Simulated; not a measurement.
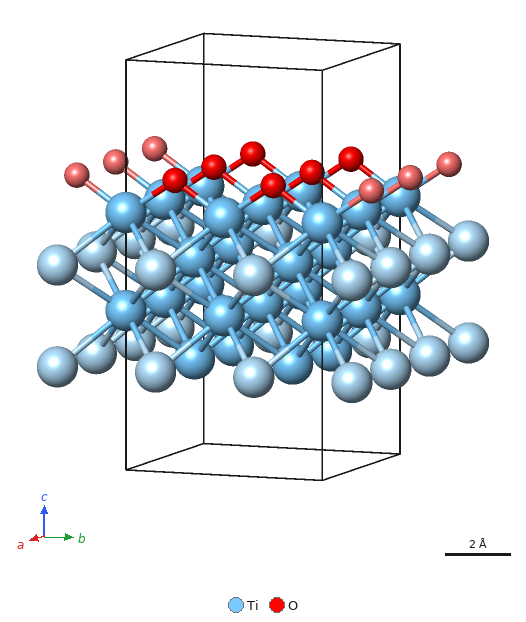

The input geometry (ball-and-stick view of the 2 × 2 repeat of the cell, with the vacuum cut short, seen slightly off an axis; neighbours outside the cell are drawn fainter). An atom can appear more than once, as a periodic image.

# Run report: Ti4O, geometry relaxation (part 1 of 2)

Ti4O (slab, 5 atoms in the cell), computed with DFT PBE, scalar-relativistic, plane waves, PAW, PAW set soft_1, no spin polarisation.

The structure derives from an entry of the Crystallography Open Database. The input holds or restrains some coordinates. Forces given for the steps count only the free coordinates.

## The input
```yaml
crystal:
  lattice:
    - [3.2553359278, 0.0, 0.0]
    - [0.0, 3.2553359278, 0.0]
    - [0.0, 0.0, 20.1793674396]
  atoms:
    - { symbol: Ti, position: [0.5, 0.5, 0.198222269] }
    - { symbol: Ti, position: [0.0, 0.0, 0.2788822782] }
    - { symbol: Ti, position: [0.5, 0.5, 0.3551865237] }
    - { symbol: Ti, position: [0.0, 0.0, 0.4301109767] }
    - { symbol: O, position: [0.0, 0.5, 0.4836309894] }
basis:
  ecutwfc: 420
kpoints:
  mp_grid: { grid: [8, 8, 1] }
hamiltonian:
  xc: pbe
  pseudopotentials: { kind: paw, paw: { folder: soft_1 } }
scf:
  occupations: { method: gaussian, width: 0.1 }
output:
  forces: true
  eigenvalues: true
  write_density: true
  write_potential: true
  elf: true
  volumetric_format: npy
relax:
  adjacent_minimum: "off"
  f_tol: 0.025
  max_steps: 16
  constraints: [{ sites: [0, 1, 2, 3] }, { sites: [4], fix: xy }]
efield:
  axis: 3
  dipole_correction: true
  ramp_width: 0.04
```

Command:
```bash
dft run input.yaml --threads 1 --pin off --max-ram 3072MiB --backend cpu --events-out ev --progress --plain --runs-dir out
```

## What the program printed
```
Engine: dft, aarch64-unknown-linux-gnu
Pseudopotentials: kind: paw
Pseudopotential: Ti, paw, valence charge 12, recommended cutoff 420 eV (normal), [file]
Pseudopotential: O, paw, valence charge 6, recommended cutoff 420 eV (normal), [file]
Functional definition: PBE
  parameter kappa = 0.804
  parameter beta = 0.06672455060314922
  exchange = pbe_x(kappa = kappa, mu = beta*pi^2/3)
  correlation = pbe_c(beta = beta)
Crystal: 5 atoms, lattice volume = 213.845 Å³
Basis set: ecut = 420 eV, 4227 PW (Γ), exchange–correlation on 48×48×270 points (8 copies of the dense FFT grid, shifted against one another)
Bands: 33, of which v1, the nominal top of the filled ones, is band 27 counted from 1 (26 counted from 0)
Symmetry: 4 space group operations
Space group: Pmm2 (ITA 25), of the structure as read, at distance tolerance 6.0e-5 Å
k-points: 25 of 64
Non-local potential: Ti, projectors of the file, l = 0: 3, l = 1: 2, l = 2: 3, l = 3: 1
Non-local potential: O, projectors of the file, l = 0: 2, l = 1: 2, l = 2: 1
PAW form: soft (Blöchl's): semilocal exchange-correlation on the pseudo side does not see the compensation charge
PAW one-centre angular grid: Ti, 590 points (default); XC on 64 Gauss nodes
PAW one-centre angular grid: O, 110 points (default); XC on 64 Gauss nodes
Initial density: superposition of atomic densities (neutral atoms: chi_scale 0, normalization atom)
Initial wavefunctions: pseudopotential atomic-orbital guess
Functional: x = pbe(κ = 0.804, μ = 0.2195149727645171), c = pbe(β = 0.06672455060314922)
SCF iter   1: F=—  HF=-10570.996788 eV  |F-HF|=—  |Δ(HF+E_count)|=         —  Δρ=8.17e-2  dr2=6.47e1  ethr=3.10e-3  p=-0.000 e·Å  D=-5.28e-7 V/Å  ΔV_dip=0.00 eV  dr2_dipole=1.15e1  V_vac-E_F(+/−)=8.36/8.36 eV  ⟨swp⟩=8.7  Hψ=4102  notcnv=0
efield: sawtooth ramp at fractional position 0.8209 (placed from the atoms, in the widest stretch of the axis that holds none; the zero of the levels goes with the place), width 0.0400; the density the first Hamiltonian is built on has a dipole p = -0.000 e·Å; the dipole correction subtracts the counter field D = -5.28e-7 V/Å, which shifts the + side's vacuum level by +0.00 eV against the − side's; the planar-averaged density in the ramp window peaks in size at 3.8e-7 e/Å³
preconditioner: auto → LDOS  [metal: Δε(μ)=0.016 eV  Ē_g=3.981 eV  σ=0.100 eV  W_gap=0.09  n_scr=40 (ndim 8)  ℏωp=11.4 eV  f_vac=0.545  D(μ)=6.60/eV (n_scr^D=50)  β→1.0]
SCF iter   2: F=—  HF=-10568.587056 eV  |F-HF|=—  |Δ(HF+E_count)|=    2.41e0  Δρ=9.85e-2  dr2=6.69e1  ethr=3.10e-3  p=-0.273 e·Å  D=-2.31e-1 V/Å  ΔV_dip=4.67 eV  dr2_dipole=9.08e0  V_vac-E_F(+/−)=5.40/0.73 eV  ⟨swp⟩=8.2  Hψ=3109  notcnv=0  defer=22
SCF iter   3: F=—  HF=-10565.452651 eV  |F-HF|=—  |Δ(HF+E_count)|=    3.13e0  Δρ=1.76e-2  dr2=1.52e0  ethr=3.10e-3  p=-0.099 e·Å  D=-8.39e-2 V/Å  ΔV_dip=1.69 eV  dr2_dipole=3.22e-1  V_vac-E_F(+/−)=6.12/4.43 eV  ⟨swp⟩=5.7  Hψ=2403  notcnv=0  defer=2
SCF iter   4: F=—  HF=-10565.409488 eV  |F-HF|=—  |Δ(HF+E_count)|=   4.32e-2  Δρ=8.73e-3  dr2=5.20e-1  ethr=2.81e-3  p=-0.150 e·Å  D=-1.27e-1 V/Å  ΔV_dip=2.55 eV  dr2_dipole=4.88e-2  V_vac-E_F(+/−)=6.35/3.80 eV  ⟨swp⟩=2.8  Hψ=1425  notcnv=0  defer=10
SCF iter   5: F=—  HF=-10565.384468 eV  |F-HF|=—  |Δ(HF+E_count)|=   2.50e-2  Δρ=3.29e-3  dr2=1.37e-1  ethr=9.62e-4  p=-0.176 e·Å  D=-1.49e-1 V/Å  ΔV_dip=3.01 eV  dr2_dipole=4.93e-2  V_vac-E_F(+/−)=6.26/3.25 eV  ⟨swp⟩=3.3  Hψ=1246  notcnv=0  defer=10
SCF iter   6: F=—  HF=-10565.385787 eV  |F-HF|=—  |Δ(HF+E_count)|=   1.32e-3  Δρ=1.21e-3  dr2=1.06e-2  ethr=2.53e-4  p=-0.171 e·Å  D=-1.44e-1 V/Å  ΔV_dip=2.92 eV  dr2_dipole=2.76e-3  V_vac-E_F(+/−)=6.24/3.32 eV  ⟨swp⟩=1.9  Hψ=940  notcnv=0  defer=10
SCF iter   7: F=—  HF=-10565.385231 eV  |F-HF|=—  |Δ(HF+E_count)|=   5.56e-4  Δρ=6.29e-4  dr2=6.85e-3  ethr=1.96e-5  p=-0.172 e·Å  D=-1.46e-1 V/Å  ΔV_dip=2.94 eV  dr2_dipole=2.38e-3  V_vac-E_F(+/−)=6.22/3.28 eV  ⟨swp⟩=2.0  Hψ=1096  notcnv=0  defer=10
SCF iter   8: F=—  HF=-10565.385071 eV  |F-HF|=—  |Δ(HF+E_count)|=   1.60e-4  Δρ=3.36e-4  dr2=1.57e-3  ethr=1.27e-5  p=-0.175 e·Å  D=-1.48e-1 V/Å  ΔV_dip=2.99 eV  dr2_dipole=5.04e-4  V_vac-E_F(+/−)=6.22/3.24 eV  ⟨swp⟩=1.3  Hψ=855  notcnv=0  defer=10
SCF iter   9: F=-10565.385016 eV  HF=-10565.385015 eV  |F-HF|=1.84e-7  |Δ(HF+E_count)|=   5.57e-5  Δρ=4.10e-5  dr2=4.17e-6  ethr=2.89e-8  p=-0.176 e·Å  D=-1.49e-1 V/Å  ΔV_dip=3.00 eV  dr2_dipole=2.83e-8  V_vac-E_F(+/−)=6.22/3.21 eV  ⟨swp⟩=23.7  Hψ=9927  notcnv=0
SCF 1 converged in 9 iterations: F = -10565.385016 eV  dr2 = 4.17e-6
  Residual-converged pass: ⟨swp⟩=1.1  Hψ=930  notcnv=0  max |occ|·‖R‖ = 7.0e-9 eV (tolerance 1.0e-8 eV)  dr2=4.17e-6  dr2_onsite=2.63e-7  max |Δocc| = 1.6e-10
  greatest PAW one-centre occupation: 0.999 electrons in one spin orbital (limit 2), on the Ti atom at site 0 (counted from 0), in its partial waves of l = 0
relax step   1: F+E_penalty+E_count = -10565.38501565 eV  Δ(F+E_penalty+E_count) = +0.000e0 eV  max|allowed force component| = 2.955e0 eV/Å  Δτ_max = 0.0000 Å  (9 SCF iters, dr2 threshold 1.56e-5 eV, accepted)
Initial density: handed on by an earlier stage of this run
Initial wavefunctions: those handed on with the density
iter 1 solved again at ethr=2.67e-4 eV; its pass at ethr=3.10e-3 eV (dr2=1.44e-1 eV) is discarded
SCF iter   1: F=—  HF=-10565.758305 eV  |F-HF|=—  |Δ(HF+E_count)|=         —  Δρ=7.20e-3  dr2=1.41e-1  ethr=2.67e-4  p=-0.176 e·Å  D=-1.49e-1 V/Å  ΔV_dip=3.00 eV  dr2_dipole=2.27e-2  V_vac-E_F(+/−)=6.21/3.21 eV  ⟨swp⟩=1.8  Hψ=2900  notcnv=0  defer=10
efield: sawtooth ramp at fractional position 0.8209 (handed on by an earlier solve), width 0.0400; the density the first Hamiltonian is built on has a dipole p = -0.176 e·Å; the dipole correction subtracts the counter field D = -1.49e-1 V/Å, which shifts the + side's vacuum level by +3.00 eV against the − side's; the planar-averaged density in the ramp window peaks in size at 2.3e-6 e/Å³
preconditioner: auto → LDOS  [metal: Δε(μ)=0.005 eV  Ē_g=3.130 eV  σ=0.100 eV  W_gap=0.03  n_scr=40 (ndim 8)  ℏωp=11.4 eV  f_vac=0.573  D(μ)=8.67/eV (n_scr^D=68)  β→1.0]
SCF iter   2: F=—  HF=-10565.721528 eV  |F-HF|=—  |Δ(HF+E_count)|=   3.68e-2  Δρ=5.16e-3  dr2=4.92e-2  ethr=2.62e-4  p=-0.109 e·Å  D=-9.19e-2 V/Å  ΔV_dip=1.85 eV  dr2_dipole=1.63e-4  V_vac-E_F(+/−)=5.07/3.22 eV  ⟨swp⟩=3.0  Hψ=1579  notcnv=0  defer=10
SCF iter   3: F=—  HF=-10565.708159 eV  |F-HF|=—  |Δ(HF+E_count)|=   1.34e-2  Δρ=9.00e-4  dr2=2.20e-3  ethr=9.11e-5  p=-0.128 e·Å  D=-1.08e-1 V/Å  ΔV_dip=2.18 eV  dr2_dipole=2.18e-4  V_vac-E_F(+/−)=5.40/3.22 eV  ⟨swp⟩=2.4  Hψ=1387  notcnv=0  defer=10
SCF iter   4: F=—  HF=-10565.707984 eV  |F-HF|=—  |Δ(HF+E_count)|=   1.75e-4  Δρ=4.14e-4  dr2=7.14e-4  ethr=4.08e-6  p=-0.125 e·Å  D=-1.05e-1 V/Å  ΔV_dip=2.13 eV  dr2_dipole=1.90e-5  V_vac-E_F(+/−)=5.35/3.22 eV  ⟨swp⟩=2.5  Hψ=1389  notcnv=0  defer=10
SCF iter   5: F=—  HF=-10565.707962 eV  |F-HF|=—  |Δ(HF+E_count)|=   2.20e-5  Δρ=1.71e-4  dr2=1.28e-4  ethr=1.32e-6  p=-0.124 e·Å  D=-1.05e-1 V/Å  ΔV_dip=2.13 eV  dr2_dipole=7.09e-7  V_vac-E_F(+/−)=5.34/3.22 eV  ⟨swp⟩=2.0  Hψ=1037  notcnv=0  defer=10
SCF iter   6: F=-10565.707971 eV  HF=-10565.707975 eV  |F-HF|=4.30e-6  |Δ(HF+E_count)|=   1.33e-5  Δρ=4.76e-5  dr2=7.08e-6  ethr=1.85e-7  p=-0.125 e·Å  D=-1.05e-1 V/Å  ΔV_dip=2.13 eV  dr2_dipole=2.26e-7  V_vac-E_F(+/−)=5.34/3.22 eV  ⟨swp⟩=17.0  Hψ=7925  notcnv=0
SCF 2 converged in 6 iterations: F = -10565.707971 eV  dr2 = 7.08e-6
relax step   2: F+E_penalty+E_count = -10565.70797099 eV  Δ(F+E_penalty+E_count) = -3.230e-1 eV  max|allowed force component| = 1.050e0 eV/Å  Δτ_max = 0.1590 Å  (6 SCF iters, dr2 threshold 1.00e-4 eV, accepted)
SCF iter   1: F=—  HF=-10565.765768 eV  |F-HF|=—  |Δ(HF+E_count)|=         —  Δρ=3.70e-3  dr2=5.14e-2  ethr=6.36e-4  p=-0.125 e·Å  D=-1.05e-1 V/Å  ΔV_dip=2.13 eV  dr2_dipole=1.50e-2  V_vac-E_F(+/−)=5.33/3.21 eV  ⟨swp⟩=3.1  Hψ=1711  notcnv=0  defer=10
efield: sawtooth ramp at fractional position 0.8209 (handed on by an earlier solve), width 0.0400; the density the first Hamiltonian is built on has a dipole p = -0.125 e·Å; the dipole correction subtracts the counter field D = -1.05e-1 V/Å, which shifts the + side's vacuum level by +2.13 eV against the − side's; the planar-averaged density in the ramp window peaks in size at 1.8e-6 e/Å³
preconditioner: auto → LDOS  [metal: Δε(μ)=0.001 eV  Ē_g=3.251 eV  σ=0.100 eV  W_gap=0.00  n_scr=40 (ndim 8)  ℏωp=11.4 eV  f_vac=0.576  D(μ)=9.00/eV (n_scr^D=80)  β→1.0]
SCF iter   2: F=—  HF=-10565.753291 eV  |F-HF|=—  |Δ(HF+E_count)|=   1.25e-2  Δρ=2.50e-3  dr2=1.20e-2  ethr=9.52e-5  p=-0.095 e·Å  D=-8.01e-2 V/Å  ΔV_dip=1.62 eV  dr2_dipole=2.84e-4  V_vac-E_F(+/−)=4.83/3.22 eV  ⟨swp⟩=2.4  Hψ=1424  notcnv=0  defer=10
SCF iter   3: F=—  HF=-10565.750845 eV  |F-HF|=—  |Δ(HF+E_count)|=   2.45e-3  Δρ=5.73e-4  dr2=8.49e-4  ethr=2.23e-5  p=-0.100 e·Å  D=-8.45e-2 V/Å  ΔV_dip=1.71 eV  dr2_dipole=1.65e-4  V_vac-E_F(+/−)=4.92/3.22 eV  ⟨swp⟩=2.0  Hψ=1373  notcnv=0  defer=10
SCF iter   4: F=—  HF=-10565.750782 eV  |F-HF|=—  |Δ(HF+E_count)|=   6.31e-5  Δρ=2.34e-4  dr2=1.96e-4  ethr=1.57e-6  p=-0.097 e·Å  D=-8.24e-2 V/Å  ΔV_dip=1.66 eV  dr2_dipole=9.48e-7  V_vac-E_F(+/−)=4.88/3.22 eV  ⟨swp⟩=2.6  Hψ=1446  notcnv=0  defer=10
SCF iter   5: F=—  HF=-10565.750774 eV  |F-HF|=—  |Δ(HF+E_count)|=   8.02e-6  Δρ=1.01e-4  dr2=4.04e-5  ethr=1.28e-7  p=-0.097 e·Å  D=-8.22e-2 V/Å  ΔV_dip=1.66 eV  dr2_dipole=1.01e-8  V_vac-E_F(+/−)=4.88/3.22 eV  ⟨swp⟩=17.4  Hψ=8112  notcnv=0
SCF iter   6: F=-10565.750777 eV  HF=-10565.750782 eV  |F-HF|=4.32e-6  |Δ(HF+E_count)|=   7.53e-6  Δρ=3.52e-5  dr2=5.47e-6  ethr=7.49e-8  p=-0.097 e·Å  D=-8.21e-2 V/Å  ΔV_dip=1.66 eV  dr2_dipole=8.30e-7  V_vac-E_F(+/−)=4.87/3.22 eV  ⟨swp⟩=15.4  Hψ=7974  notcnv=0
SCF 3 converged in 6 iterations: F = -10565.750777 eV  dr2 = 5.47e-6
relax step   3: F+E_penalty+E_count = -10565.75077727 eV  Δ(F+E_penalty+E_count) = -4.281e-2 eV  max|allowed force component| = 4.371e-2 eV/Å  Δτ_max = 0.0784 Å  (6 SCF iters, dr2 threshold 6.89e-5 eV, accepted)
iter 1 solved again at ethr=1.03e-8 eV; its pass at ethr=3.10e-3 eV (dr2=5.54e-6 eV) is discarded
SCF iter   1: F=—  HF=-10565.750796 eV  |F-HF|=—  |Δ(HF+E_count)|=         —  Δρ=3.53e-5  dr2=5.54e-6  ethr=1.03e-8  p=-0.097 e·Å  D=-8.21e-2 V/Å  ΔV_dip=1.66 eV  dr2_dipole=8.64e-7  V_vac-E_F(+/−)=4.87/3.22 eV  ⟨swp⟩=1.0  Hψ=2250  notcnv=0
efield: sawtooth ramp at fractional position 0.8209 (handed on by an earlier solve), width 0.0400; the density the first Hamiltonian is built on has a dipole p = -0.097 e·Å; the dipole correction subtracts the counter field D = -8.21e-2 V/Å, which shifts the + side's vacuum level by +1.66 eV against the − side's; the planar-averaged density in the ramp window peaks in size at 2.2e-6 e/Å³
preconditioner: auto → LDOS  [metal: Δε(μ)=0.010 eV  Ē_g=3.274 eV  σ=0.100 eV  W_gap=0.06  n_scr=40 (ndim 8)  ℏωp=11.4 eV  f_vac=0.576  D(μ)=8.98/eV (n_scr^D=80)  β→1.0]
SCF iter   2: F=—  HF=-10565.750782 eV  |F-HF|=—  |Δ(HF+E_count)|=   1.37e-5  Δρ=3.33e-5  dr2=2.75e-6  ethr=1.03e-8  p=-0.097 e·Å  D=-8.21e-2 V/Å  ΔV_dip=1.66 eV  dr2_dipole=1.48e-7  V_vac-E_F(+/−)=4.88/3.22 eV  ⟨swp⟩=2.0  Hψ=1448  notcnv=0
SCF iter   3: F=—  HF=-10565.750782 eV  |F-HF|=—  |Δ(HF+E_count)|=   3.84e-7  Δρ=9.37e-6  dr2=4.54e-7  ethr=5.09e-9  p=-0.097 e·Å  D=-8.21e-2 V/Å  ΔV_dip=1.66 eV  dr2_dipole=1.24e-8  V_vac-E_F(+/−)=4.88/3.22 eV  ⟨swp⟩=2.0  Hψ=1375  notcnv=0
SCF iter   4: F=-10565.750782 eV  HF=-10565.750782 eV  |F-HF|=2.53e-8  |Δ(HF+E_count)|=   2.44e-7  Δρ=2.81e-6  dr2=2.17e-8  ethr=1.85e-10  p=-0.097 e·Å  D=-8.21e-2 V/Å  ΔV_dip=1.66 eV  dr2_dipole=8.96e-10  V_vac-E_F(+/−)=4.88/3.22 eV  ⟨swp⟩=9.5  Hψ=5775  notcnv=0
SCF 4 converged in 4 iterations: F = -10565.750782 eV  dr2 = 2.17e-8
relax step   4: F+E_penalty+E_count = -10565.75078231 eV  Δ(F+E_penalty+E_count) = -5.039e-6 eV  max|allowed force component| = 4.393e-2 eV/Å  Δτ_max = 0.0000 Å  (4 SCF iters, accepted)
SCF iter   1: F=—  HF=-10565.750824 eV  |F-HF|=—  |Δ(HF+E_count)|=         —  Δρ=1.59e-4  dr2=1.08e-4  ethr=1.63e-6  p=-0.097 e·Å  D=-8.21e-2 V/Å  ΔV_dip=1.66 eV  dr2_dipole=3.46e-5  V_vac-E_F(+/−)=4.88/3.22 eV  ⟨swp⟩=2.0  Hψ=1450  notcnv=0
efield: sawtooth ramp at fractional position 0.8209 (handed on by an earlier solve), width 0.0400; the density the first Hamiltonian is built on has a dipole p = -0.097 e·Å; the dipole correction subtracts the counter field D = -8.21e-2 V/Å, which shifts the + side's vacuum level by +1.66 eV against the − side's; the planar-averaged density in the ramp window peaks in size at 2.2e-6 e/Å³
preconditioner: auto → LDOS  [metal: Δε(μ)=0.006 eV  Ē_g=3.277 eV  σ=0.100 eV  W_gap=0.04  n_scr=40 (ndim 8)  ℏωp=11.4 eV  f_vac=0.576  D(μ)=8.99/eV (n_scr^D=80)  β→1.0]
SCF iter   2: F=—  HF=-10565.750792 eV  |F-HF|=—  |Δ(HF+E_count)|=   3.15e-5  Δρ=1.01e-4  dr2=2.37e-5  ethr=2.01e-7  p=-0.096 e·Å  D=-8.11e-2 V/Å  ΔV_dip=1.64 eV  dr2_dipole=1.50e-6  V_vac-E_F(+/−)=4.85/3.22 eV  ⟨swp⟩=2.2  Hψ=1266  notcnv=0
SCF iter   3: F=—  HF=-10565.750857 eV  |F-HF|=—  |Δ(HF+E_count)|=   6.45e-5  Δρ=2.59e-5  dr2=2.14e-6  ethr=4.39e-8  p=-0.096 e·Å  D=-8.13e-2 V/Å  ΔV_dip=1.64 eV  dr2_dipole=5.92e-7  V_vac-E_F(+/−)=4.86/3.22 eV  ⟨swp⟩=2.1  Hψ=1374  notcnv=0
SCF iter   4: F=—  HF=-10565.750858 eV  |F-HF|=—  |Δ(HF+E_count)|=   8.31e-7  Δρ=1.03e-5  dr2=3.43e-7  ethr=3.96e-9  p=-0.096 e·Å  D=-8.12e-2 V/Å  ΔV_dip=1.64 eV  dr2_dipole=5.69e-10  V_vac-E_F(+/−)=4.86/3.22 eV  ⟨swp⟩=2.4  Hψ=1434  notcnv=0
SCF iter   5: F=-10565.750858 eV  HF=-10565.750858 eV  |F-HF|=3.65e-8  |Δ(HF+E_count)|=   4.46e-8  Δρ=3.87e-6  dr2=6.01e-8  ethr=1.85e-10  p=-0.096 e·Å  D=-8.12e-2 V/Å  ΔV_dip=1.64 eV  dr2_dipole=6.41e-10  V_vac-E_F(+/−)=4.86/3.22 eV  ⟨swp⟩=13.0  Hψ=6206  notcnv=0
SCF 5 converged in 5 iterations: F = -10565.750858 eV  dr2 = 6.01e-8
relax step   5: F+E_penalty+E_count = -10565.75085785 eV  Δ(F+E_penalty+E_count) = -7.554e-5 eV  max|allowed force component| = 2.840e-3 eV/Å  Δτ_max = 0.0032 Å  (5 SCF iters, accepted)
```

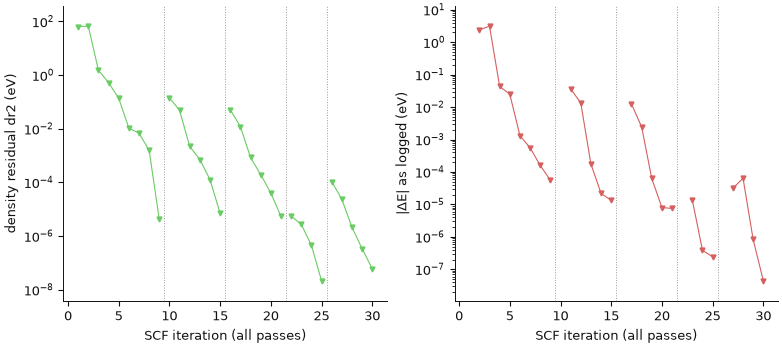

Convergence of the self-consistent field: density residual dr2 and size of the energy change against the SCF iteration. The dotted lines part the SCF passes of the relaxation: geometry steps, rejected trials and re-solves on a re-selected basis. The 5 passes take 4 to 9 iterations each, 30 in all.

Run time: the PBE relaxation behind this (5 atoms in its input) took 79 s of wall time on one thread of Arm Neoverse V2, with a peak memory of 0.46 GiB. The host was shared with other jobs. The program was a development build.
